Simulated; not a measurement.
**Charge state +2 of V_N in AlN (F-43m)**

One charge state (+2) of a vacancy in AlN (F-43m), run in a cell of 54 host atoms with 1 N taken out.

Program: an electronic-structure code. Level of theory: plane-wave PAW DFT, r2SCAN; relaxation and single points of a defect supercell at fixed charge in a uniform background. Results are calculated unless marked as measured.

**1. The structure**

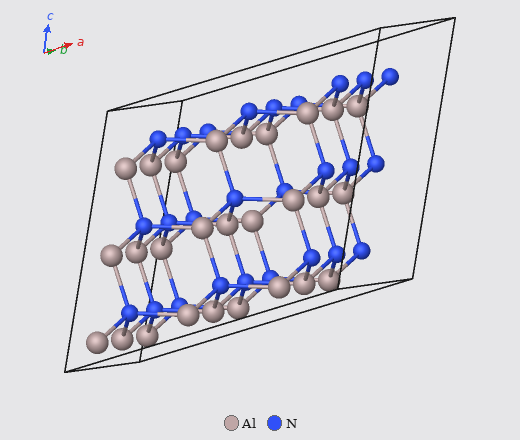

The cell as given, slightly off an axis (aluminium light grey, nitrogen blue).

The cell holds 53 atoms: 27 Al and 26 N. Cell: a = 9.270 Å, b = 9.270 Å, c = 9.270 Å, α = 60.0°, β = 60.0°, γ = 60.0°. It derives from AlN (space group F-43m). Nearest the centre at fractional (0.417, 0.417, 0.417): Al27 at 1.89 Å, Al44 at 1.89 Å, Al28 at 1.89 Å, Al32 at 1.89 Å, N16 at 3.09 Å, N26 at 3.09 Å, N45 at 3.09 Å, N12 at 3.09 Å. The cell carries charge +2.

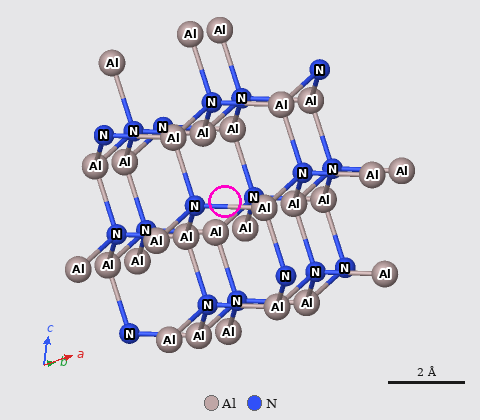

The atoms within 5 Å of the centre. A ring marks the centre wherever it is empty.

As a file:

```xyz
53
Lattice="0.0000 6.5546 6.5546 6.5546 0.0000 6.5546 6.5546 6.5546 0.0000" Properties=species:S:1:pos:R:3 pbc="T T T"
Al    0.0000    0.0000    0.0000
N     1.0924    1.0924    1.0924
Al    2.1849    2.1849    0.0000
N     3.2773    3.2773    1.0924
Al    4.3698    4.3698    0.0000
N     5.4622    5.4622    1.0924
Al    2.1849    0.0000    2.1849
N     3.2773    1.0924    3.2773
Al    4.3698    2.1849    2.1849
N     5.4622    3.2773    3.2773
Al    6.5546    4.3698    2.1849
N     7.6471    5.4622    3.2773
Al    4.3698    0.0000    4.3698
N     5.4622    1.0924    5.4622
Al    6.5546    2.1849    4.3698
N     7.6471    3.2773    5.4622
Al    8.7395    4.3698    4.3698
N     9.8320    5.4622    5.4622
Al    0.0000    2.1849    2.1849
N     1.0924    3.2773    3.2773
Al    2.1849    4.3698    2.1849
N     3.2773    5.4622    3.2773
Al    4.3698    6.5546    2.1849
N     5.4622    7.6471    3.2773
Al    2.1849    2.1849    4.3698
N     3.2773    3.2773    5.4622
Al    4.3698    4.3698    4.3698
Al    6.5546    6.5546    4.3698
N     7.6471    7.6471    5.4622
Al    4.3698    2.1849    6.5546
N     5.4622    3.2773    7.6471
Al    6.5546    4.3698    6.5546
N     7.6471    5.4622    7.6471
Al    8.7395    6.5546    6.5546
N     9.8320    7.6471    7.6471
Al    0.0000    4.3698    4.3698
N     1.0924    5.4622    5.4622
Al    2.1849    6.5546    4.3698
N     3.2773    7.6471    5.4622
Al    4.3698    8.7395    4.3698
N     5.4622    9.8320    5.4622
Al    2.1849    4.3698    6.5546
N     3.2773    5.4622    7.6471
Al    4.3698    6.5546    6.5546
N     5.4622    7.6471    7.6471
Al    6.5546    8.7395    6.5546
N     7.6471    9.8320    7.6471
Al    4.3698    4.3698    8.7395
N     5.4622    5.4622    9.8320
Al    6.5546    6.5546    8.7395
N     7.6471    7.6471    9.8320
Al    8.7395    8.7395    8.7395
N     9.8320    9.8320    9.8320
```

Known beforehand: the electronic dielectric constant, 4.64, and the static one, 8.52, computed on the host (DFPT, PBEsol, on the r2SCAN cell), and a cell off the functional's own equilibrium shifts the ionic part.

The cell's shortest repeat is 9.3 Å.

The total moment is held at 1 μB.

**2. Relaxing the atoms, r2SCAN**

Each atom starts 0.05 Å or so off its site in a random direction: a symmetric start keeps its symmetry, and would miss off-centre moves and Jahn–Teller distortions. Forces are taken at one point at (¼, ¼, ¼). The cell holds 2 electrons fewer than the neutral one, with a uniform background that keeps it neutral on the whole. The electron count is odd, so at least one spin is unpaired; this run locks the moment at 1 μB.

qp2_M1.relax/input.yaml

```yaml
crystal:
  lattice:
    - [0.0, 2.18487925, 2.18487925]
    - [2.18487925, 0.0, 2.18487925]
    - [2.18487925, 2.18487925, 0.0]
  atoms:
    - { symbol: Al, position: [0.0, 0.0, 0.0] }
    - { symbol: "N", position: [0.25, 0.25, 0.25] }
  supercell: [3, 3, 3]
  defects: [{ vacancy: 27 }]
total_charge: 2
basis:
  ecutwfc: 500
  xc_grid: 2
hamiltonian:
  xc: r2scan
kpoints:
  mp_grid: { grid: [1, 1, 1], shift: [0.25, 0.25, 0.25] }
magnetization:
  spin_polarized: true
  initial_magnetization: 1
  spin_locking: { lock_magnetization: hard }
scf:
  occupations: { method: fixed }
  max_iter: 60
output:
  forces: true
  charged_corrections: { epsilon: 4.64, static_epsilon: 8.52 }
relax:
  f_tol: 0.02
  max_steps: 80
  random_displacement: { amplitude: 0.05, seed: 1738 }
checkpoint:
  write: "../qp2_M1.relax.run"
  compress: false
  write_wavefunctions: true
  write_every: 100000
```

Run with:

```console
$ dft run input.yaml --threads 4 --pin off --max-ram 7536MiB --backend cpu --events-out ev --progress --plain --runs-dir out
```

Numbers of over 12 decimals in the logs are rounded to 6 here.

Output:

```text
[... repeated set-up lines and file paths are left out, and long positions are rounded to six places ...]
Warning: This run holds its total moment fixed (magnetization.spin_locking.lock_magnetization: hard) and mixes its density by anderson or broyden (scf.mixing.algorithm, typed or taken by auto). [...]
Engine: dft, aarch64-unknown-linux-gnu
Pseudopotentials: kind: paw
Pseudopotential: Al, paw, valence charge 3, recommended cutoff 500 eV (meta_gga), Al.paw
Pseudopotential: N, paw, valence charge 5, recommended cutoff 500 eV (meta_gga), N.paw
Functional definition: r2SCAN
  parameter k0 = 0.174
  parameter k1 = 0.065
  parameter a1 = 4.9479
  exchange = r2scan_x(k0 = k0, k1 = k1, a1 = a1)
  correlation = r2scan_c
Crystal: 53 atoms, lattice volume = 563.217 Å³
Basis set: ecut = 500 eV, 14331 PW (Γ), exchange–correlation on 144×144×144 points (8 copies of the dense FFT grid, shifted against one another)
Bands: 158, of which v1, the nominal top of the filled ones, is band 105 counted from 1 (104 counted from 0)
Symmetry: 1 space group operations
k-points: 1
Non-local potential: Al, projectors of the file, l = 0: 2, l = 1: 2, l = 2: 1
Non-local potential: N, projectors of the file, l = 0: 2, l = 1: 2, l = 2: 1
PAW form: soft (Blöchl's): semilocal exchange-correlation on the pseudo side does not see the compensation charge
PAW frozen core: Al, regenerated for the run's functional (the file was generated under x = pbe(κ = 0.804, μ = 0.219515), c = pbe(β = 0.066725))
PAW frozen core: N, regenerated for the run's functional (the file was generated under x = pbe(κ = 0.804, μ = 0.219515), c = pbe(β = 0.066725))
PAW one-centre angular grid: Al, 302 points (default); XC on 160 Gauss nodes
PAW one-centre angular grid: N, 302 points (default); XC on 160 Gauss nodes
Initial density: superposition of atomic densities (chi_scale 0.1, normalization cell, long waves kept (reshape's long-wave potential 0.17 eV rms))
Starting moments: Σ|m| = 1 μB on 53 of 53 sites
Initial wavefunctions: pseudopotential atomic-orbital guess
Functional: x = r2scan, c = r2scan; τ floored in thin density (d = 2e-4 eV/Å³)
SCF iter   1: F=—  HF=-24725.791408 eV  |F-HF|=—  |Δ(HF+E_count)|=         —  Δρ=7.31e-2 (↑7.18e-2 ↓7.31e-2)  dr2=1.53e2  dr2_τ=4.12e0  dr2_m=6.05e-2  M=1.000 μB ∫|m|=1.009 μB  β_m=1.20  ethr=3.10e-3  ⟨swp⟩=5.0  Hψ=1026  notcnv=0  defer=98
preconditioner: auto → Resta (q_TF=auto, 2.313 Å⁻¹)  ε∞=3.2  [insulator: Δε(μ)=2.286 eV  Ē_g=15.120 eV  n_scr=112 (ndim 8)  ℏωp=22.6 eV  f_vac=0.000  ε∞_Penn≈3.2]
spin=Collinear: Resta preconditioning applied to the charge; magnetization (m = ρ↑ − ρ↓) channel mixes plain (no charge-response kernel on spin).
SCF iter   2: F=—  HF=-24694.978272 eV  |F-HF|=—  |Δ(HF+E_count)|=    3.08e1  Δρ=3.63e-2 (↑3.63e-2 ↓3.59e-2)  dr2=3.96e1  dr2_τ=3.78e-1  dr2_m=1.50e-3  M=1.000 μB ∫|m|=1.067 μB  β_m=1.20  ethr=3.10e-3  ⟨swp⟩=3.0  Hψ=559  notcnv=0  defer=102  κ⁻¹=1.0e0(r=1)
SCF iter   3: F=—  HF=-24689.589391 eV  |F-HF|=—  |Δ(HF+E_count)|=    5.39e0  Δρ=1.80e-2 (↑1.80e-2 ↓1.80e-2)  dr2=4.48e0  dr2_τ=5.02e-2  dr2_m=2.69e-3  M=1.000 μB ∫|m|=1.098 μB  β_m=1.20  ethr=3.10e-3  ⟨swp⟩=3.0  Hψ=505  notcnv=0  defer=100  κ⁻¹=6.1e-2(r=2)
SCF iter   4: F=—  HF=-24690.220496 eV  |F-HF|=—  |Δ(HF+E_count)|=   6.31e-1  Δρ=1.47e-2 (↑1.22e-2 ↓1.47e-2)  dr2=2.87e0  dr2_τ=3.36e-2  dr2_m=8.69e-2  M=1.000 μB ∫|m|=1.225 μB  β_m=1.20  ethr=2.14e-3  ⟨swp⟩=2.0  Hψ=339  notcnv=0  defer=102  κ⁻¹=2.1e-2(r=3)
SCF iter   5: F=—  HF=-24690.472197 eV  |F-HF|=—  |Δ(HF+E_count)|=   2.52e-1  Δρ=1.07e-2 (↑9.78e-3 ↓1.07e-2)  dr2=1.84e0  dr2_τ=1.71e-2  dr2_m=1.04e-2  M=1.000 μB ∫|m|=1.196 μB  β_m=1.20  ethr=1.37e-3  ⟨swp⟩=2.0  Hψ=302  notcnv=0  defer=102  κ⁻¹=2.2e-3(r=4)
SCF iter   6: F=—  HF=-24690.483545 eV  |F-HF|=—  |Δ(HF+E_count)|=   1.13e-2  Δρ=3.53e-3 (↑3.14e-3 ↓3.53e-3)  dr2=2.13e-1  dr2_τ=2.15e-3  dr2_m=6.38e-3  M=1.000 μB ∫|m|=1.250 μB  β_m=1.20  ethr=8.78e-4  ⟨swp⟩=3.0  Hψ=441  notcnv=0  defer=102  κ⁻¹=5.0e-4(r=5)
SCF iter   7: F=—  HF=-24690.505487 eV  |F-HF|=—  |Δ(HF+E_count)|=   2.19e-2  Δρ=1.81e-3 (↑1.61e-3 ↓1.81e-3)  dr2=5.31e-2  dr2_τ=7.01e-4  dr2_m=3.02e-3  M=1.000 μB ∫|m|=1.192 μB  β_m=1.20  ethr=1.02e-4  ⟨swp⟩=2.0  Hψ=449  notcnv=0  defer=103  κ⁻¹=4.5e-4(r=6)
SCF iter   8: F=—  HF=-24690.509813 eV  |F-HF|=—  |Δ(HF+E_count)|=   4.33e-3  Δρ=1.00e-3 (↑9.67e-4 ↓1.00e-3)  dr2=2.14e-2  dr2_τ=1.64e-4  dr2_m=3.89e-4  M=1.000 μB ∫|m|=1.174 μB  β_m=1.20  ethr=2.54e-5  ⟨swp⟩=2.5  Hψ=389  notcnv=0  defer=103  κ⁻¹=1.2e-4(r=7)
SCF iter   9: F=—  HF=-24690.510647 eV  |F-HF|=—  |Δ(HF+E_count)|=   8.35e-4  Δρ=8.73e-4 (↑4.67e-4 ↓8.73e-4)  dr2=9.67e-3  dr2_τ=1.85e-4  dr2_m=9.71e-4  M=1.000 μB ∫|m|=1.170 μB  β_m=1.20  ethr=1.03e-5  ⟨swp⟩=2.5  Hψ=409  notcnv=0  defer=103  κ⁻¹=5.1e-5(r=8)
SCF iter  10: F=—  HF=-24690.510336 eV  |F-HF|=—  |Δ(HF+E_count)|=   3.11e-4  Δρ=4.57e-4 (↑3.05e-4 ↓4.57e-4)  dr2=3.18e-3  dr2_τ=2.88e-5  dr2_m=1.76e-4  M=1.000 μB ∫|m|=1.169 μB  β_m=1.20  ethr=4.63e-6  ⟨swp⟩=2.5  Hψ=418  notcnv=0  defer=103  κ⁻¹=3.2e-5(r=8)
SCF iter  11: F=—  HF=-24690.510659 eV  |F-HF|=—  |Δ(HF+E_count)|=   3.23e-4  Δρ=4.95e-4 (↑1.30e-4 ↓4.95e-4)  dr2=2.58e-3  dr2_τ=3.80e-5  dr2_m=2.76e-4  M=1.000 μB ∫|m|=1.170 μB  β_m=1.20  ethr=1.52e-6  ⟨swp⟩=2.0  Hψ=394  notcnv=0  defer=103  κ⁻¹=8.7e-5(r=8)
SCF iter  12: F=—  HF=-24690.510593 eV  |F-HF|=—  |Δ(HF+E_count)|=   6.66e-5  Δρ=2.29e-4 (↑1.22e-4 ↓2.29e-4)  dr2=6.07e-4  dr2_τ=5.00e-6  dr2_m=3.01e-5  M=1.000 μB ∫|m|=1.170 μB  β_m=1.20  ethr=1.23e-6  ⟨swp⟩=2.0  Hψ=320  notcnv=0  defer=103  κ⁻¹=4.9e-5(r=8)
SCF iter  13: F=—  HF=-24690.510619 eV  |F-HF|=—  |Δ(HF+E_count)|=   2.63e-5  Δρ=7.45e-5 (↑7.18e-5 ↓7.45e-5)  dr2=7.45e-5  dr2_τ=1.30e-6  dr2_m=5.72e-6  M=1.000 μB ∫|m|=1.172 μB  β_m=1.20  ethr=2.90e-7  ⟨swp⟩=2.0  Hψ=379  notcnv=0  defer=103  κ⁻¹=1.7e-5(r=8)
SCF iter  14: F=—  HF=-24690.510637 eV  |F-HF|=—  |Δ(HF+E_count)|=   1.83e-5  Δρ=4.30e-5 (↑4.30e-5 ↓3.42e-5)  dr2=2.21e-5  dr2_τ=2.36e-7  dr2_m=1.00e-6  M=1.000 μB ∫|m|=1.171 μB  β_m=1.20  ethr=3.57e-8  ⟨swp⟩=2.0  Hψ=386  notcnv=0  defer=103  κ⁻¹=1.3e-4(r=8)
SCF iter  15: F=—  HF=-24690.510646 eV  |F-HF|=—  |Δ(HF+E_count)|=   9.10e-6  Δρ=2.28e-5 (↑1.56e-5 ↓2.28e-5)  dr2=6.22e-6  dr2_τ=1.03e-7  dr2_m=4.82e-7  M=1.000 μB ∫|m|=1.171 μB  β_m=1.20  ethr=4.78e-9  ⟨swp⟩=3.0  Hψ=742  notcnv=0  κ⁻¹=8.4e-5(r=8)
SCF iter  16: F=—  HF=-24690.510647 eV  |F-HF|=—  |Δ(HF+E_count)|=   9.23e-7  Δρ=1.32e-5 (↑1.22e-5 ↓1.32e-5)  dr2=2.62e-6  dr2_τ=2.93e-8  dr2_m=2.21e-8  M=1.000 μB ∫|m|=1.171 μB  β_m=1.20  ethr=2.98e-9  ⟨swp⟩=3.0  Hψ=615  notcnv=0  κ⁻¹=2.4e-5(r=8)
[...]
SCF iter   1: F=—  HF=-24692.851987 eV  |F-HF|=—  |Δ(HF+E_count)|=         —  Δρ=2.27e-4 (↑2.20e-4 ↓2.27e-4)  dr2=1.23e-3  dr2_τ=8.38e-4  dr2_m=1.58e-6  M=1.000 μB ∫|m|=1.086 μB  β_m=1.20  ethr=5.32e-6  ⟨swp⟩=5.0  Hψ=631  notcnv=0  defer=103
SCF iter   2: F=—  HF=-24692.851760 eV  |F-HF|=—  |Δ(HF+E_count)|=   2.28e-4  Δρ=1.62e-4 (↑1.61e-4 ↓1.62e-4)  dr2=6.49e-4  dr2_τ=1.11e-6  dr2_m=1.26e-7  M=1.000 μB ∫|m|=1.086 μB  β_m=1.20  ethr=5.86e-7  ⟨swp⟩=1.5  Hψ=333  notcnv=0  defer=102  κ⁻¹=1.0e0(r=1)
SCF iter   3: F=—  HF=-24692.851573 eV  |F-HF|=—  |Δ(HF+E_count)|=   1.86e-4  Δρ=6.14e-5 (↑6.12e-5 ↓6.14e-5)  dr2=8.79e-5  dr2_τ=4.31e-7  dr2_m=3.93e-8  M=1.000 μB ∫|m|=1.086 μB  β_m=1.20  ethr=3.10e-7  ⟨swp⟩=3.0  Hψ=430  notcnv=0  defer=94  κ⁻¹=2.4e-1(r=2)
SCF iter   4: F=—  HF=-24692.851315 eV  |F-HF|=—  |Δ(HF+E_count)|=   2.59e-4  Δρ=2.88e-5 (↑2.84e-5 ↓2.88e-5)  dr2=1.01e-5  dr2_τ=9.74e-8  dr2_m=1.50e-8  M=1.000 μB ∫|m|=1.086 μB  β_m=1.20  ethr=4.21e-8  ⟨swp⟩=2.0  Hψ=397  notcnv=0  defer=94  κ⁻¹=2.0e-3(r=3)
SCF iter   5: F=—  HF=-24692.851317 eV  |F-HF|=—  |Δ(HF+E_count)|=   2.41e-6  Δρ=1.08e-5 (↑1.08e-5 ↓1.07e-5)  dr2=1.36e-6  dr2_τ=1.85e-8  dr2_m=9.17e-9  M=1.000 μB ∫|m|=1.086 μB  β_m=1.20  ethr=4.83e-9  ⟨swp⟩=2.0  Hψ=357  notcnv=0  defer=94  κ⁻¹=3.5e-4(r=4)
SCF iter   6: F=—  HF=-24692.851318 eV  |F-HF|=—  |Δ(HF+E_count)|=   4.57e-7  Δρ=2.78e-6 (↑2.72e-6 ↓2.78e-6)  dr2=1.11e-7  dr2_τ=1.14e-9  dr2_m=3.69e-9  M=1.000 μB ∫|m|=1.086 μB  β_m=1.20  ethr=6.49e-10  ⟨swp⟩=2.0  Hψ=357  notcnv=0  defer=94  κ⁻¹=7.9e-5(r=5)
SCF iter   7: F=-24692.851318 eV  HF=-24692.851318 eV  |F-HF|=2.59e-8  |Δ(HF+E_count)|=   8.70e-8  Δρ=1.46e-6 (↑1.46e-6 ↓1.43e-6)  dr2=2.88e-8  dr2_τ=3.93e-10  dr2_m=1.52e-10  M=1.000 μB ∫|m|=1.086 μB  ethr=4.78e-11  ⟨swp⟩=3.0  Hψ=690  notcnv=0
SCF 9 converged in 7 iterations: F = -24692.851318 eV  dr2 = 2.88e-8
relax step   9: F+E_penalty+E_count = -24692.85131780 eV  Δ(F+E_penalty+E_count) = -5.656e-4 eV  max|allowed force component| = 5.318e-3 eV/Å  Δτ_max = 0.0031 Å  (7 SCF iters, accepted)
NSCF: frozen V_eff on 1 k-points
the band table was solved once a step of the walk had ended and its energy, with any forces and stress, was formed, with the checks that follow a solve (1901 applications of the Hamiltonian). They found nothing against the state; [...]
iter 1 solved again at ethr=1.38e-11 eV; its pass at ethr=3.10e-3 eV (dr2=2.89e-8 eV) is discarded
SCF iter   1: F=—  HF=-24692.851318 eV  |F-HF|=—  |Δ(HF+E_count)|=         —  Δρ=1.46e-6 (↑1.46e-6 ↓1.43e-6)  dr2=2.88e-8  dr2_τ=3.94e-10  dr2_m=1.51e-10  M=1.000 μB ∫|m|=1.086 μB  β_m=1.20  ethr=1.38e-11  ⟨swp⟩=1.0  Hψ=880  notcnv=0
SCF iter   2: F=-24692.851318 eV  HF=-24692.851318 eV  |F-HF|=1.55e-8  |Δ(HF+E_count)|=   1.37e-8  Δρ=1.08e-6 (↑1.08e-6 ↓1.08e-6)  dr2=1.68e-8  dr2_τ=1.99e-10  dr2_m=4.63e-12  M=1.000 μB ∫|m|=1.086 μB  ethr=1.38e-11  ⟨swp⟩=2.0  Hψ=533  notcnv=0
SCF 10 converged in 2 iterations: F = -24692.851318 eV  dr2 = 1.68e-8
NSCF: frozen V_eff on 1 k-points
the band table was solved once a step of the walk had ended and its energy, with any forces and stress, was formed, with the checks that follow a solve (1278 applications of the Hamiltonian). They found nothing against the state; [...]
SCF converged after 2 iterations
Stability not checked: this state was not tested for a lower state beside it, because the mixer in use, unlike msr1, does not test its closes by its own steps (another_mixer; see scf.mixing.algorithm and scf.lower_state_search)
Magnetization: 1.0000 μB (105.0000 up, 104.0000 down)
Absolute magnetization: 1.0910 μB (∫|ρ↑−ρ↓|, with the PAW one-centre terms)
Spin contamination: 0.0041 ħ² per cell (⟨S²⟩ above its minimum at these occupations)
Per-site moments (μB) at R_I (Å): [(1.1036566247426597e-5, 0.778931), (0.00131861, 0.777684), (0.0023291, 0.777791), [... 50 left out ...]
Free energy (F): -24692.851318 eV
Harris-Foulkes:  -24692.851318 eV  (|F-HF|=1.55e-8)
Internal energy: -24692.851318 eV  (E = F + TS)
E sigma→0 (E₀):  -24692.851318 eV
Fermi energy:    6.827513 (↑ 6.827513, ↓ 6.583532) eV
--- Per-component energies (eV) ---
  E_band       = 279.544256
  E_kinetic    = 4177.790323
  E_local      = -6159.844278  (includes V_loc(G=0)·N_el)
  E_nonlocal   = 1416.777446
  E_hartree    = 2197.336994
  E_xc         = -2587.699065
  E_vxc        = -3102.041114  (∫ρ·V_xc dr)
  E_paw        = -16136.341666  (= ΣΔE_a)
  E_vpaw       = -614.075322  (= ΣTr[D̂ρ^β])
  E_aug_tail   = 0.000424  (compensation charges beyond the density's cutoff)
  E_vtau       = 166.263111  (kinetic-family band-sum trace: ∫τ·v_τ [+ j·A + Jᵃ·Aᵃ] dr)
  E_ewald      = -7598.479900
  E_core_change = -2.391597  (= ΣΔE_core)
  E_smearing   = -0.000000  (= −TS)
  E_closure    = 0.000000  (closes the sum)
  E_deformation_potential = 34.007134  (in the stress; not in F)
  Σ components = -24692.851318   (vs F -24692.851318, Δ=0.00e0)
--- Forces (eV/Å), atoms counted from 1 ---
  atom   1  Al     0.00096944     0.00476540    -0.00023134
  atom   2  N     -0.00144373    -0.00023327    -0.00252973
  [... 13 atoms left out ...]
  atom  16  N     -0.00198312    -0.00047479     0.00106960
  [... 7 atoms left out ...]
  atom  24  N     -0.00256734     0.00268395    -0.00430530
  [... 1 atom left out ...]
  atom  26  N      0.00064553     0.00132547    -0.00193684
  atom  27  Al     0.00093702     0.00119575    -0.00039689
  atom  28  Al     0.00198389     0.00211354     0.00233399
  atom  29  N     -0.00091335    -0.00322441    -0.00114122
  [... 1 atom left out ...]
  atom  31  N      0.00146736     0.00135598    -0.00456755
  atom  32  Al    -0.00252804     0.00321397    -0.00242056
  atom  33  N      0.00149741    -0.00035827     0.00333113
  [... 10 atoms left out ...]
  atom  44  Al     0.00087110     0.00008594    -0.00025678
  [... 9 atoms left out ...]
  max |Σ_I F_I| component: 1.02e-1 eV/Å
--- Charged-cell corrections in eV (Makov–Payne, q = +2.000 e, ε = 8.520) ---
  F (periodic)     = -24692.851318  (uncorrected; the corrections below are reported, never added to it)
  E_corr1          = +1.182197  (monopole, q²α_M/2εL)
  F Makov-Payne    = -24691.669121  (F + E_corr1; no measured alignment; for a localised charge, not one spread in a band: unchecked)
  no potential alignment in this run, which stands beside a crystal: run the host's input off dft write-host-input, and read the two finished runs by dft place-levels (neither reads a slab, a wire or a sheet, whose cell leaves a vacuum)
--- Band table (eV) ---
  k-point 0 ↑: bands = ["-9.0133", "-8.3131", "-7.9860", "-7.9858", [... 150 left out ...] "17.7729", "17.7734", "18.2042", "18.2511"]
  k-point 0 ↓: bands = ["-8.9957", "-8.2927", "-7.9622", "-7.9620", [... 150 left out ...] "17.7707", "17.7712", "18.2437", "18.2871"]
--- Relaxed structure (9 steps of the walk, 7 accepted, 0 SCFs on fresh bases) ---
  F+E_penalty+E_count = -24692.85131780 eV   max|allowed force component| = 5.318e-3 eV/Å
  atoms:
    - { symbol: Al, position: [-1.2147240416931701e-5, -0.000999, 0.000132] }
    - { symbol: N, position: [0.084010, 0.082957, 0.084141] }
    [... 13 atoms left out ...]
    - { symbol: N, position: [0.083344, 0.748528, 0.418148] }
    [... 7 atoms left out ...]
    - { symbol: N, position: [0.417982, 0.082475, 0.749601] }
    [... 1 atom left out ...]
    - { symbol: N, position: [0.417843, 0.416859, 0.083786] }
    - { symbol: Al, position: [0.323921, 0.322972, 0.324041] }
    - { symbol: Al, position: [0.324254, 0.323353, 0.695552] }
    - { symbol: N, position: [0.417933, 0.416960, 0.749768] }
    [... 1 atom left out ...]
    - { symbol: N, position: [0.418019, 0.748546, 0.083438] }
    - { symbol: Al, position: [0.324234, 0.694582, 0.324336] }
    - { symbol: N, position: [0.417915, 0.748629, 0.418055] }
    [... 10 atoms left out ...]
    - { symbol: Al, position: [0.695471, 0.323328, 0.324368] }
    [... 9 atoms left out ...]
```

Elapsed: 3.1 min, on 4 threads of Arm Neoverse V1, shared host; peak memory 1.8 GiB; 12 min of CPU time.

(Continued in part 2 of 2.)

[Logs are printed without paths, hosts, clocks, repeated set-up lines and the standing remarks that a program may print on its own settings, such as how far it seeks lower states.]

[Hosts, paths, dates, database ids (printed as entryN), source tags and the programs' standing remarks are cut or masked in the printed files.]

[A defect's name tells the site on which it was built; relaxed atoms can leave that site.]

[For some hosts the program warned that the k-mesh of the response run may be too coarse for force constants and the static dielectric constant; such warnings are not shown here.]
